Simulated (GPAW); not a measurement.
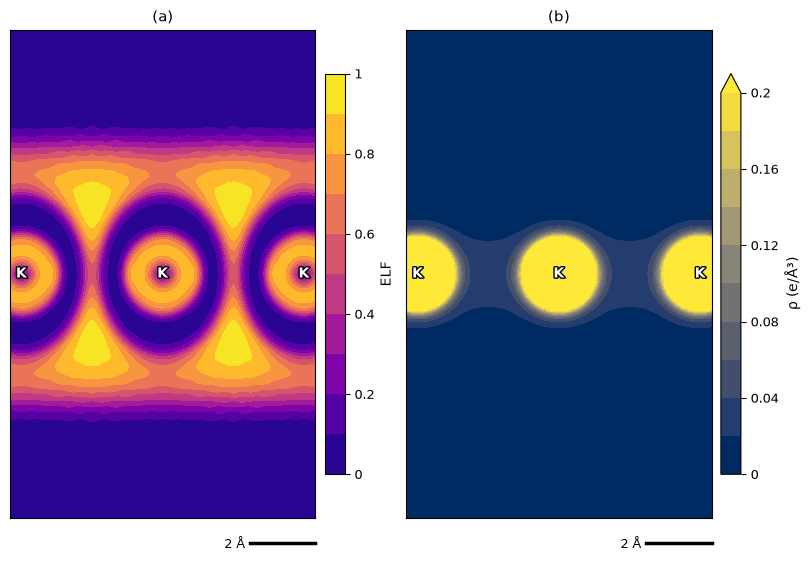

K. (a) electron localisation function; (b) valence charge density (pseudo) on the (11̄0) plane of the conventional cell.

Space group P4/mmm; a structure from a database of computed crystals, not necessarily the ambient phase.

These are results of GPAW, Kohn-Sham DFT of a periodic cell, PBEsol, PAW data sets made by gpaw-setup for the functional, not measurements.

In a PAW calculation such maps are meaningful between the atoms, not at the nuclei.

```
K
1.0
    10.07961    0.00000    0.00000
     0.00000   10.07961    0.00000
     0.00000    0.00000    4.32460
K
1
Cartesian
  0.0000 0.0000 0.0000
```

Read the bonding off the picture.

Atoms in the plane: K. K–K (4.32 Å): the density is about 0.03 e/Å³ at the midpoint; the ELF reaches about 0.55 near the midpoint. The density dies away to nearly zero in the voids. The features right at K lie inside the PAW spheres, where the map follows smoothed inner orbitals and isn't to be read closely.

Time and hardware: the PBEsol single point behind this needed 23 s (wall time) on one thread of Intel Xeon Platinum 8488C (Sapphire Rapids). The host was shared with other jobs, which can slow a run.
